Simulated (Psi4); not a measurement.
# C3H4O (cyclopropanone) at PBE/6-311+G(d,p)

What is the vertical ionisation energy of C3H4O (cyclopropanone) at PBE/6-311+G**? 

Program for the calculation: Psi4 1.11.

5 further runs of the same task are left out: 4 that didn't finish, 1 set aside as unsound or not needed.

**What was measured.**

From NIST CCCBDB, for the gas: dipole moment 2.67 D.

The results are compared with them further down.

## 1. The system as given

C3H4O has 8 atoms, charge 0, and is taken as a singlet. As SMILES, `O=C1CC1`. The coordinates come from a PBE0-D4/def2-TZVP relaxation.

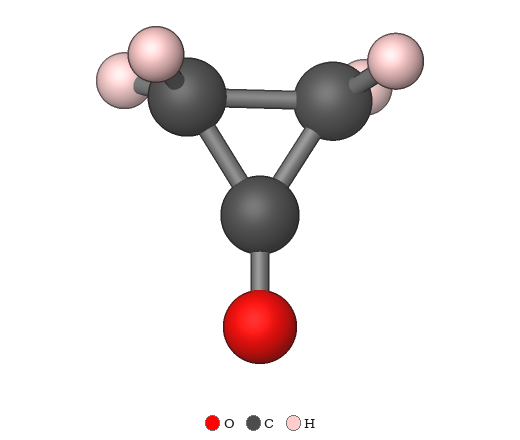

The structure, seen from a chosen angle (oxygen red, carbon dark grey, hydrogen pink).

## 2. Energy and gradient at PBE/6-311+G(d,p)

c3h4o.xyz

```xyz
8
C3H4O
O     -1.866360     0.508710     0.864370
C     -0.817550     0.222830     0.378650
C      0.531030     0.648400     0.010540
C      0.011210    -0.796200    -0.261680
H      0.656030     1.307070    -0.842670
H      1.269970     0.777560     0.794590
H     -0.199200    -1.069440    -1.290510
H      0.414850    -1.598930     0.346710
```

run_ase.py

```python
import numpy as np
from ase.calculators.psi4 import Psi4
from ase.io import read

mol = read('c3h4o.xyz')
calc = Psi4(atoms=mol, method='pbe', basis='6-311+G**', memory='1600MB', num_threads=1, charge=0, multiplicity=1, label='c3h4o', reference='rks')
calc.psi4.set_options({'puream': True, 'e_convergence': 1e-09, 'd_convergence': 1e-08, 'scf_type': 'pk', 'dft_radial_points': 99, 'dft_spherical_points': 590})
mol.calc = calc

forces = mol.get_forces()
print(f'energy: {mol.get_potential_energy():.6f} eV')
print('forces / eV A^-1')
print(np.round(forces, 5))
```

The run is started by

```sh
python run_ase.py
```

c3h4o.dat:

```text
[...]
  Running in c1 symmetry.
[...]
  Nuclear repulsion =  109.322715328059800
[...]
  Multiplicity = 1
[...]
  Nalpha       = 15
  Nbeta        = 15
[...]
    Number of basis functions: 112
[...]
   @RKS iter   1:  -191.22780604598509    7.57193e-02   8.78773e-03 DIIS/ADIIS
[...]
   @RKS iter  11:  -191.70832617433746   -8.64020e-12   5.33989e-09 DIIS
[...]
    Orbital Energies [Eh]
    ---------------------
    Doubly Occupied:
       1A    -18.759615     2A     -9.981947     3A     -9.905327
       4A     -9.905245     5A     -0.980761     6A     -0.805028
       7A     -0.574781     8A     -0.504439     9A     -0.463118
      10A     -0.422509    11A     -0.377894    12A     -0.353209
      13A     -0.345596    14A     -0.300942    15A     -0.203887
[...]
  @RKS Final Energy:  -191.70832617433746
   => Energetics <=
    Nuclear Repulsion Energy =            109.3227153280598003
    One-Electron Energy =                -475.6184686236713333
    Two-Electron Energy =                 200.7102530803443869
    DFT Exchange-Correlation Energy =     -26.1228259590703118
    Empirical Dispersion Energy =           0.0000000000000000
    VV10 Nonlocal Energy =                  0.0000000000000000
    Total Energy =                       -191.7083261743374578
[...]
 Multipole Moments:
 ------------------------------------------------------------------------------------
     Multipole            Electronic (a.u.)      Nuclear  (a.u.)        Total (a.u.)
 ------------------------------------------------------------------------------------
 L = 1.  Multiply by 2.5417464519 to convert [e a0] to [Debye]
 Dipole X            :         -3.0771432            4.0761142            0.9989709
 Dipole Y            :          0.8387137           -1.1110051           -0.2722914
 Dipole Z            :          1.4251432           -1.8877935           -0.4626503
 Magnitude           :                                                    1.1340771
[...]
  -Total Gradient:
     Atom            X                  Y                   Z
    ------   -----------------  -----------------  -----------------
       1        0.025093452237    -0.006838948612    -0.011621667297
       2       -0.012528060018     0.003413797038     0.005802315069
       3       -0.004608635241    -0.004151705157     0.000380279427
       4       -0.001061042749     0.005694722820     0.002236533617
       5       -0.001269154607    -0.003784786583     0.004284801888
       6       -0.004299440724    -0.001171534228    -0.003796022321
       7        0.000852349545     0.002113414428     0.005400522431
       8       -0.002178821340     0.004724863879    -0.002687062512
[...]
```

Standard output:

```text
energy: -5216.649268 eV
forces / eV A^-1
[[-1.29036  0.35167  0.59761]
 [ 0.64422 -0.17554 -0.29837]
 [ 0.23699  0.21349 -0.01955]
 [ 0.05456 -0.29283 -0.11501]
 [ 0.06526  0.19462 -0.22033]
 [ 0.22109  0.06024  0.1952 ]
 [-0.04383 -0.10868 -0.27771]
 [ 0.11204 -0.24296  0.13817]]
```

It took 34 s on 1 thread of AMD EPYC 7R43 (Zen 3), shared host; peak memory 0.66 GiB.

## 3. The doublet cation: a single-point energy at UPBE/6-311+G(d,p)

calc.inp

```
memory 1600 MB

molecule mol {
  1 2
  O
  C 1 1.190653
  C 2 1.461261 1 147.75603
  C 2 1.461262 1 147.7567 3 -179.99407
  H 3 1.085098 2 118.76222 1 -73.80083
  H 3 1.085103 5 114.67338 2 -148.88445
  H 4 1.085092 2 118.75798 1 73.80164
  H 4 1.085099 7 114.67387 2 148.88552
  symmetry c1
  no_reorient
  no_com
}

set basis 6-311+G**
set reference uks
set puream true
set e_convergence 1e-09
set d_convergence 1e-08
set scf_type pk
set dft_radial_points 99
set dft_spherical_points 590
set maxiter 100

E, wfn = energy('pbe', return_wfn=True)
oeprop(wfn, 'QUADRUPOLE', 'MULLIKEN_CHARGES', 'LOWDIN_CHARGES', title='PBE')
```

The run is started by

```sh
psi4 -n 1 calc.inp calc.out
```

calc.out (excerpt; [...] marks lines left out):

```text
[...]
  Running in c1 symmetry.
[...]
  Nuclear repulsion =  109.322705199226959
[...]
  Multiplicity = 2
[...]
  Nalpha       = 15
  Nbeta        = 14
[...]
    Number of basis functions: 112
[...]
   @UKS iter   1:  -191.02584712627367    2.77678e-01   7.45247e-03 DIIS/ADIIS
[...]
   @UKS iter  13:  -191.36719255636802   -1.33014e-11   5.46812e-09 DIIS
[...]
   @S^2 Observed:                7.528395362E-01
[...]
  @UKS Final Energy:  -191.36719255636802
   => Energetics <=
    Nuclear Repulsion Energy =            109.3227051992269594
    One-Electron Energy =                -467.0737505426081952
    Two-Electron Energy =                 192.1483862544851888
    DFT Exchange-Correlation Energy =     -25.7645334674719919
    Empirical Dispersion Energy =           0.0000000000000000
    VV10 Nonlocal Energy =                  0.0000000000000000
    Total Energy =                       -191.3671925563680247
[...]
 Multipole Moments:
 ------------------------------------------------------------------------------------
     Multipole            Electronic (a.u.)      Nuclear  (a.u.)        Total (a.u.)
 ------------------------------------------------------------------------------------
 L = 1.  Multiply by 2.5417464519 to convert [e a0] to [Debye]
 Dipole X            :          0.0000746           -0.0000866           -0.0000121
 Dipole Y            :          0.0000189           -0.0000264           -0.0000076
 Dipole Z            :         -3.4101389            4.6273972            1.2172583
 Magnitude           :                                                    1.2172583
 L = 2.  Multiply by 1.3450342976 to convert [e a0^2] to [Debye ang]
 Quadrupole XX       :        -25.3385413           11.9199119          -13.4186294
 Quadrupole XY       :          0.0019811           -0.0020429           -0.0000618
[...]
  Mulliken Charges: (a.u.)
   Center  Symbol    Alpha    Beta     Spin     Total
       1     O     4.22268  3.67031  0.55237  0.10700
       2     C     2.91744  2.88002  0.03742  0.20253
       3     C     3.21534  3.02014  0.19520 -0.23548
       4     C     3.21534  3.02014  0.19520 -0.23548
       5     H     0.35730  0.35235  0.00495  0.29036
       6     H     0.35730  0.35235  0.00495  0.29036
       7     H     0.35730  0.35235  0.00495  0.29036
       8     H     0.35730  0.35234  0.00495  0.29036
   Total alpha = 15.00000, Total beta = 14.00000, Total charge =  1.00000
[...]
```

Run time: 44 s. Hardware: 1 thread of AMD EPYC 7R43 (Zen 3), shared host; peak memory 0.64 GiB.

## 4. What came out

Level: PBE/6-311+G**.

| quantity | value |
| --- | --- |
| singlet C3H4O: total energy | -191.70833 Eh |
| singlet C3H4O: dipole moment | 2.88 D |
| singlet C3H4O: HOMO energy | -5.55 eV |
| singlet C3H4O: LUMO energy | -2.14 eV |
| singlet C3H4O: HOMO–LUMO gap | 3.41 eV |
| singlet C3H4O: largest force on an atom | 1.465 eV/Å |
| doublet cation: total energy | -191.36719 Eh |
| doublet cation: HOMO energy (highest over α and β) | -14.32 eV |
| doublet cation: LUMO energy (lowest over α and β) | -13.05 eV |
| doublet cation: ⟨S²⟩ | 0.753 |
| vertical ionisation energy (to the doublet cation) | 9.283 eV |

Removing an electron at fixed nuclei costs 9.28 eV (214 kcal/mol). The largest force (singlet C3H4O) is 1.46 eV/Å: the shape isn't a stationary point for this species at this level. The negative HOMO energy of the first species, 5.55 eV, lies 3.73 eV below that difference. At PBE/6-311+G**: The measured dipole moment is 2.67 D (NIST CCCBDB); the computed value is 0.21 D (8 %) too high.
